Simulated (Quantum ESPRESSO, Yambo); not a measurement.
# Excitons of GaN (P6_3mc): kernels and approximations, part 3 of 3

Aim: the absorption spectrum of GaN (P6_3mc) with electron-hole interaction, and what each part of the kernel does.

Quantum ESPRESSO 7.5 and Yambo 5.3.0; PBE and many-body steps on it, plane waves. Known limits of the many-body steps: not at the basis limit; no spin-orbit coupling; bindings not settled in the k mesh.

So far. Step 11 (Finite momentum (q 3)): The lowest state lies at 3.066 eV.

The database entry behind the starting cell differs from later determinations by our own check (about 0.3 % short, ideal inner coordinate), so it need not match the best structure at ambient conditions.

## 12. RPA with local fields (no direct term)

Level of this step: Bethe-Salpeter equation on PBE with a scissors shift, plane waves, norm-conserving pseudopotentials (Yambo).

Input file bse10.in:

```
optics
bss
bse
em1s
dipoles
rim_cut
RandQpts= 1000000
RandGvec= 1 RL
Chimod= "HARTREE"
BSKmod= "HARTREE"
BSEmod= "resonant"
BSSmod= "h"
BSENGexx= 30 Ry
BSENGBlk= 6 Ry
% BSEQptR
 1 | 1 |
%
% BSEBands
 21 | 31 |
%
% BEnRange
 0 | 8 | eV
%
% BDmRange
 0.1 | 0.1 | eV
%
BEnSteps= 161
% BLongDir
 1 | 0 | 0 |
%
% BndsRnXs
 1 | 57 |
%
NGsBlkXs= 6 Ry
% LongDrXs
 1 | 1 | 1 |
%
% KfnQP_E
 0.855 | 1.0 | 1.0 |
%
BSHayTrs= -0.02
```

The run is started by

```bash
$ OMP_NUM_THREADS=1 mpirun -n 4 yambo -F bse10.in -J bse10,bse3_W -C bse10 > bse10.log
```

Log:

```text
 Yambo, version 5.3.0

 [02] CORE Variables Setup
 =========================

  [... cell, symmetries and grids as in the set-up ...]

  [02.05] Energies & Occupations
  ==============================

  [X] === General ===
  [X] Electronic Temperature                        :  0.000000  0.000000 [eV K]
  [X] Bosonic    Temperature                        :  0.000000  0.000000 [eV K]
  [X] Finite Temperature mode                       : no
  [X] El. density                                   :  0.11494E+25 [cm-3]
[...]
[08.02] BSE solver(s) @q1
  =========================

  [08.03] Haydock Solver in the optics basis @q1 using the hermitian scheme
  =========================================================================

  Accuracy (requested)      : -0.020000 [o/o]

  [WARNING] [EPS_extend] Possible inaccuracy in the EPS prolungation

  [WARNING] [EPS_extend] Possible inaccuracy in the EPS prolungation

  [WARNING] [EPS_extend] Possible inaccuracy in the EPS prolungation

[...]
[WARNING] [EPS_extend] Possible inaccuracy in the EPS prolungation

  [WARNING] [EPS_extend] Possible inaccuracy in the EPS prolungation
  Iterations                :  102

 [11] Game Over & Game summary
```

Numbers from this step:

```yaml
transitions_in_the_window: 4320
direct_gap_of_the_transition_levels: 2.856 eV
```

The program warns that the window of bands cuts a degenerate level, which breaks the symmetry of states and spectrum.

## 13. Kernel block larger than the screening

Input file bse11.in:

```
optics
bss
bse
em1s
dipoles
rim_cut
RandQpts= 1000000
RandGvec= 1 RL
Chimod= "HARTREE"
BSKmod= "SEX"
BSEmod= "resonant"
BSSmod= "d"
BSENGexx= 30 Ry
BSENGBlk= 30 Ry
% BSEQptR
 1 | 1 |
%
% BSEBands
 23 | 28 |
%
% BEnRange
 0 | 6 | eV
%
% BDmRange
 0.1 | 0.1 | eV
%
BEnSteps= 121
% BLongDir
 1 | 0 | 0 |
%
% BndsRnXs
 1 | 57 |
%
NGsBlkXs= 6 Ry
% LongDrXs
 1 | 1 | 1 |
%
% KfnQP_E
 0.855 | 1.0 | 1.0 |
%
WRbsWF
```

The run is started by

```bash
$ OMP_NUM_THREADS=1 mpirun -n 4 yambo -F bse11.in -J bse11,bse3_W -C bse11 > bse11.log
```

Log:

```text
 Yambo, version 5.3.0

 [02] CORE Variables Setup
 =========================

  [... cell, symmetries and grids as in the set-up ...]

  [02.05] Energies & Occupations
  ==============================

  [X] === General ===
  [X] Electronic Temperature                        :  0.000000  0.000000 [eV K]
  [X] Bosonic    Temperature                        :  0.000000  0.000000 [eV K]
  [X] Finite Temperature mode                       : no
  [X] El. density                                   :  0.11494E+25 [cm-3]
  [X] Fermi Level                                   :  11.85610 [eV]

  [X] === Gaps and Widths ===
  [X] Conduction Band Min                           :  2.000871 [eV]
  [X] Valence Band Max                              :  0.000000 [eV]
  [X] Filled Bands                                  :  26
  [X] Empty Bands                                   :   27   92
  [X] Direct Gap                                    :  2.000871 [eV]
  [X] Direct Gap localized at k                     :  1
  [X] Indirect Gap                                  :  2.000871 [eV]
  [X] Indirect Gap between kpts                     :  1  1
  [X] Last valence band width                       :  2.707424 [eV]
  [X] 1st conduction band width                     :  4.527718 [eV]

 [03] Transferred momenta grid and indexing
 ==========================================

 IBZ Q-points                                      :  24
 BZ  Q-points                                      :  144

 K/Q-points units:
 rlu = crystal or reduced units; cc = cartesian coordinates; iku = interal k-units

 Q [ 1]         [rlu]:  0.000000  0.000000  0.000000
 Q [ 2]         [rlu]:  0.000000  0.000000  0.250000
 Q [ 3]         [rlu]:  0.000000  0.000000 -0.500000
[...]
[K+QP] Filled Bands                               :  26
  [K+QP] Empty Bands                                :   27   92
  [K+QP] Direct Gap                                 :  2.855871 [eV]
  [K+QP] Direct Gap localized at k                  :  1
  [K+QP] Indirect Gap                               :  2.855871 [eV]
  [K+QP] Indirect Gap between kpts                  :  1  1
  [K+QP] Last valence band width                    :  2.707424 [eV]
  [K+QP] 1st conduction band width                  :  4.527718 [eV]

  [coarse-grid] Minimum Bare Gap        [ev]:  2.000871
  [coarse-grid] Minimum Gap Correction  [ev]:  0.855000

  Eqp @ K [ 1]
  -142.0996 -142.0996  -92.8402  -92.8402  -92.8401  -92.8399  -92.8399  -92.8387
  -16.04067 -15.12252 -13.53527 -13.51413 -13.51413 -13.45123 -13.45123 -13.26492
  -13.26492 -13.16299 -13.16299 -11.87604  -7.12773  -1.05794  -1.05794  -0.06036
[...]
Eqp @ K [ 2]
[...]
Eqp @ K [ 3]
[...]
Eqp @ K [ 8]
[...]
Eqp @ K [ 9]
[...]
[... 85 further rows ...]
   25.06294  25.35417  26.79476  27.44272  28.35764  29.03168  29.74876  31.88126
   32.23182  32.93564  33.98005  35.07482  35.65975  36.52484  37.39272  38.69482

 [06] Dipoles
 ============

  [06.01] Setup: observables and procedures
  =========================================

  [WARNING] [r,Vnl^pseudo] included in position and velocity dipoles.

  [WARNING] In case H contains other non local terms, these are neglected

 [07] Static Dielectric Matrix
 =============================

 [08] Bethe Salpeter Equation driver
 ===================================

  [08.01] Bethe Salpeter Equation @q1
  ===================================

   [08.01.01] Transition pre-analysis @q1
   ======================================

   [08.01.02] Transition Groups build-up @q1
   =========================================

   [BSK] Transition groups (total):   48
   [BSK] Size (resonant):  1152

[ERROR] STOP signal received while in[08.01.05.01] Screened interaction header I/O
[ERROR] Using screening with less G than Weh interaction
```

The run stopped with an error.

The program's words: [ERROR] STOP signal received while in[08.01.05.01] Screened interaction header I/O [ERROR] Using screening with less G than Weh interaction

The fault put into this input: kernel block larger than the screening.

## 14. Empty states on the mesh, 9×9×6 mesh, 42 bands

This step: Quantum ESPRESSO 7.5; DFT, PBE, plane waves, norm-conserving pseudopotentials.

Input file pw.in:

```
&control
  calculation = 'nscf'
  prefix = 'x'
  outdir = 'o'
  pseudo_dir = 'pseudo'
/
&system
  ibrav = 0
  nat = 4
  ntyp = 2
  ecutwfc = 104.0
  nbnd = 42
  force_symmorphic = .true.
/
&electrons
  conv_thr = 1e-9
  electron_maxstep = 80
  diago_full_acc = .true.
  diago_thr_init = 5e-6
/
ATOMIC_SPECIES
  Ga 69.723 Ga.upf
  N 14.007 N.upf
CELL_PARAMETERS angstrom
  3.1800000000 0.0000000000 0.0000000000
  -1.5900000000 2.7539607840 0.0000000000
  0.0000000000 0.0000000000 5.1660000000
ATOMIC_POSITIONS crystal
  Ga 0.3333333333 0.6666666667 0.0000000000
  Ga 0.6666666667 0.3333333333 0.5000000000
  N 0.3333333333 0.6666666667 0.3750000000
  N 0.6666666667 0.3333333333 0.8750000000
K_POINTS automatic
  9 9 6 0 0 0
```

The run is started by

```bash
$ OMP_NUM_THREADS=1 mpirun -n 4 pw.x -nk 4 -in pw.in > pw.out
```

Log:

```text
[banner, memory and clock lines left out]
Program PWSCF v.7.5 starts

     Atomic positions and unit cell read from directory:
     o/x.save/

     Message from routine setup:
     using ibrav=0 with symmetry is DISCOURAGED, use correct ibrav instead

     G-vector sticks info

     bravais-lattice index     =            0
     lattice parameter (alat)  =       6.0093  a.u.
     unit-cell volume          =     305.3064 (a.u.)^3
     number of atoms/cell      =            4
     number of atomic types    =            2
     number of electrons       =        52.00
[...]
-130.2435-130.2435 -80.9841 -80.9841 -80.9839 -80.9839 -80.9839 -80.9828
[...]
31.3369  33.7847

          k = 0.0000 0.0000 0.2052 (  5468 PWs)   bands (ev):

  -130.2435-130.2435 -80.9841 -80.9841 -80.9840 -80.9840 -80.9836 -80.9831
[...]
11.5817  11.5817  15.5157  16.3333  20.5355  21.0167  22.0104  22.0104
    22.8665  22.8665  27.4059  28.9649  28.9649  29.1925  31.0411  31.0411
    33.7433  33.9527

          k = 0.0000 0.0000-0.3078 (  5444 PWs)   bands (ev):

     [... further k-points ...]

     highest occupied, lowest unoccupied level (ev):    11.8561   13.8570

     XML data file, pseudopotentials, collected wavefunctions
```

It took 12 s on 4 MPI ranks; peak memory 0.3 GiB.

Numbers from this step:

```
gap                                                           : 2.001 eV
k of the valence top                                          : 0, 0, 0
k of the conduction bottom                                    : 0, 0, 0
least direct gap                                              : 2.001 eV
k points computed                                             : 62
lowest point of the top converged band, above the valence top : 21.71 eV
```

On this mesh the gap is 2.001 eV.

## 15. Conversion and set-up

This step: Yambo 5.3.0; conversion and set-up on PBE, plane waves, norm-conserving pseudopotentials.

The run is started by

```bash
$ (cd o/x.save; p2y > p2y.log; mv SAVE ../..); yambo > setup.log
```

Log:

```text
 Yambo, version 5.3.0

 [02] CORE Variables Setup
 =========================

  [02.01] Unit cells
  ==================

  Cell kind             :  HCP
  Atoms in the cell     :  Ga  N
  number of Ga atoms    :  2
  number of N  atoms    :  2

  List of atomic masses
  Mass of Ga    :  69.72300
  Mass of N     :  14.00700

  List of atomic coordinates    : [cc]
  Ga1       : -0.30047E-09   3.4695       0.0000      order 1
  Ga2       :  3.004665  1.734744  4.881163  order 2
  N1       : -0.30047E-09   3.4695       3.6609      order 3
[...]
Q [ 1]         [rlu]:  0.000000  0.000000  0.000000
 Q [ 2]         [rlu]:  0.000000  0.000000  0.166667
 Q [ 3]         [rlu]:  0.000000  0.000000  0.333333
[...]
Q [ 8]         [rlu]: -0.42031E-17  0.11111     -0.50000
 Q [ 9]         [rlu]: -0.84063E-17  0.22222       0.0000
 Q [10]         [rlu]: -0.84063E-17  0.22222      0.16667
     [... 38 further rows ...]
 Q [49]         [rlu]:  0.42031E-17 -0.11111      0.16667
 Q [50]         [rlu]:  0.42031E-17 -0.11111      0.33333

 Remaining 12 points informations can be written running with -fatlog

  [03.01] X indexes
  =================

   [03.01.01] Sigma indexes
   ========================

 [06] Game Over & Game summary
```

## 16. k mesh (9×9×6)

This step: Bethe-Salpeter equation on PBE with a scissors shift, plane waves, norm-conserving pseudopotentials.

Input file bse13.in:

```
optics
bss
bse
em1s
dipoles
rim_cut
RandQpts= 1000000
RandGvec= 1 RL
Chimod= "HARTREE"
BSKmod= "SEX"
BSEmod= "resonant"
BSSmod= "h"
BSENGexx= 30 Ry
BSENGBlk= 4 Ry
% BSEQptR
 1 | 1 |
%
% BSEBands
 21 | 29 |
%
% BEnRange
 0 | 6 | eV
%
% BDmRange
 0.1 | 0.1 | eV
%
BEnSteps= 121
% BLongDir
 1 | 0 | 0 |
%
% BndsRnXs
 1 | 42 |
%
NGsBlkXs= 4 Ry
% LongDrXs
 1 | 1 | 1 |
%
% KfnQP_E
 0.855 | 1.0 | 1.0 |
%
BSHayTrs= -0.02
```

The run is started by

```bash
$ OMP_NUM_THREADS=1 mpirun -n 4 yambo -F bse13.in -J bse13 -C bse13 > bse13.log
```

Log:

```text
 Yambo, version 5.3.0

 [02] CORE Variables Setup
 =========================

  [... cell, symmetries and grids as in the set-up ...]

  [02.05] Energies & Occupations
  ==============================

  [X] === General ===
  [X] Electronic Temperature                        :  0.000000  0.000000 [eV K]
  [X] Bosonic    Temperature                        :  0.000000  0.000000 [eV K]
  [X] Finite Temperature mode                       : no
  [X] El. density                                   :  0.11494E+25 [cm-3]
[...]
[08.01.07] Haydock Solver in the optics basis @q1 using the hermitian scheme
   ============================================================================

   Accuracy (requested)      : -0.020000 [o/o]

   [WARNING] [EPS_extend] Possible inaccuracy in the EPS prolungation

   [WARNING] [EPS_extend] Possible inaccuracy in the EPS prolungation

   [WARNING] [EPS_extend] Possible inaccuracy in the EPS prolungation

   [WARNING] [EPS_extend] Possible inaccuracy in the EPS prolungation

   [WARNING] [EPS_extend] Possible inaccuracy in the EPS prolungation

   [WARNING] [EPS_extend] Possible inaccuracy in the EPS prolungation
   Iterations                :   60

 [11] Game Over & Game summary
```

This step gave:

```
transitions in the window           : 8748
direct gap of the transition levels : 2.856 eV
```

The window of bands is narrower than in the first exciton run, so this row is not like for like with it.

The program warns that the window of bands cuts a degenerate level, which breaks the symmetry of states and spectrum.

## 17. The runs together

| run | mesh | transitions | broadening (eV) | direct gap (eV) | lowest state (eV) | binding (eV) | mesh cell's term (eV) | tallest peak (eV) | height |
| --- | --- | --- | --- | --- | --- | --- | --- | --- | --- |
| excitons | 6×6×4 | 4320 | 0.1 | 2.856 | 2.527 | 0.329 | 0.371 | 5.95 | 14.8 |
| levels from G0W0 | 6×6×4 | 3456 | 0.1 | 2.856 | 2.528 | 0.328 | 0.371 | 5.35 | 7.78 |
| triplet (no exchange term) | 6×6×4 | 3456 | 0.1 | 2.856 | 2.510 | 0.346 | 0.371 | - | - |
| field along z | 6×6×4 | 4320 | 0.1 | 2.856 | - | - | - | 6.10 | 27.7 |
| beyond Tamm-Dancoff | 6×6×4 | 1728 | 0.1 | 2.856 | 2.526 | 0.330 | 0.371 | - | - |
| finite momentum (q 2) | 6×6×4 | 2592 | 0.1 | - | 2.688 | - | - | 4.70 | 7.99 |
| finite momentum (q 3) | 6×6×4 | 2592 | 0.1 | - | 3.066 | - | - | 5.25 | 3.10 |
| RPA with local fields (no direct term) | 6×6×4 | 4320 | 0.1 | 2.856 | - | - | - | - | - |
| k mesh (9×9×6) | 9×9×6 | 8748 | 0.1 | 2.856 | - | - | - | - | - |

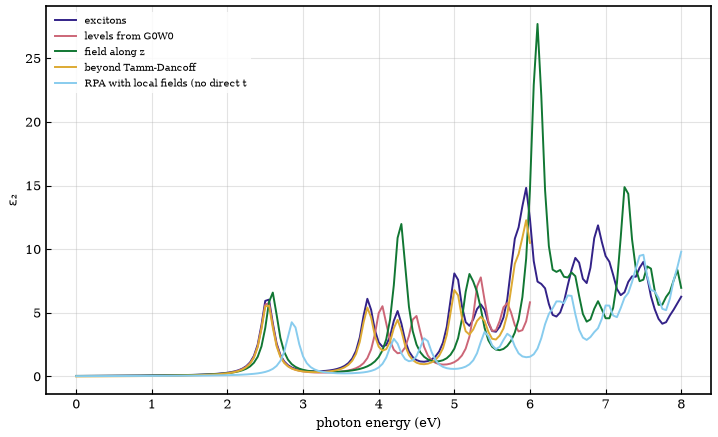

The spectra of the runs.

## 18. Summary of results

| Item | Value |
| --- | --- |
| excitons | lowest state 2.527 eV (not settled in the k mesh) |
| levels from G0W0 | lowest state 2.528 eV (not settled in the k mesh) |
| triplet (no exchange term) | lowest state 2.510 eV (not settled in the k mesh) |
| field along z | tallest peak 6.1 eV |
| beyond Tamm-Dancoff | lowest state 2.526 eV (not settled in the k mesh) |
| finite momentum (q 2) | lowest state 2.688 eV (not settled in the k mesh) |
| finite momentum (q 3) | lowest state 3.066 eV (not settled in the k mesh) |
| RPA with local fields (no direct term) | - |
| k mesh (9×9×6) | - |

What this shows: On the 6×6×4 mesh the lowest exciton lies at 2.527 eV, 0.329 eV below the direct gap; one cell of the mesh carries a screened Coulomb term of 0.37 eV by a cubic estimate, rough for this lattice, so this binding is not shown settled. Levels from G0W0, against «excitons (6×6×4)»: the lowest state stays within 0.01 eV (keys changed: BSEBands, BEnSteps, BEnRange, KfnQP_E and the band window). Triplet (no exchange term), against «excitons (6×6×4)»: the lowest state moves by −0.017 eV (keys changed: BSEBands, BSENGexx, BEnSteps, BEnRange and the band window). Triplets are dark. Field along z, against «excitons (6×6×4)»: the tallest peak goes from 5.95 eV to 6.10 eV (keys changed: BSSmod, BSHayTrs and BLongDir). Beyond Tamm-Dancoff, against «excitons (6×6×4)»: the lowest state stays within 0.01 eV (keys changed: BSEBands, BSEmod, BEnSteps, BEnRange and the band window). Finite momentum (q 2), against «excitons (6×6×4)»: the lowest state moves by +0.161 eV (keys changed: BSEBands, BSEQptR, BEnSteps, BEnRange and the band window). Finite momentum (q 3), against «excitons (6×6×4)»: the lowest state moves by +0.540 eV (keys changed: BSEBands, BSEQptR, BEnSteps, BEnRange and the band window). RPA with local fields (no direct term), against «excitons (6×6×4)»: the curve's highest value lies at the end of the range, so no peak is compared. k mesh (9×9×6), against «excitons (6×6×4)»: the curve's highest value lies at the end of the range, so no peak is compared. A rigid shift treats all transitions alike. In the G0W0 table the openings from the upper filled bands to the empty bands at the same k run from +0.85 to +2.44 eV (median +1.45), where the shift is +0.85 eV, so peaks stand off by such differences. Lines within a few meV of each other can be one level split by numerical noise, or distinct levels. Screening is static and electronic alone, and only transitions inside the band window count. The many-body steps are scalar-relativistic: spin-orbit coupling is not in them.

[Paths, hosts, dates, memory and timing lines, banners, echoed tables and standing remarks are left out of the program output.]

[Logs are printed without paths, hosts, clocks, repeated set-up lines and the standing remarks that a program may print on its own settings, such as how far it seeks lower states.]

[Runs of the session that timed out or met a known fault of the program may be left out.]

[Hosts, paths, dates, database ids (printed as entryN), source tags and the programs' standing remarks are cut or masked in the printed files.]
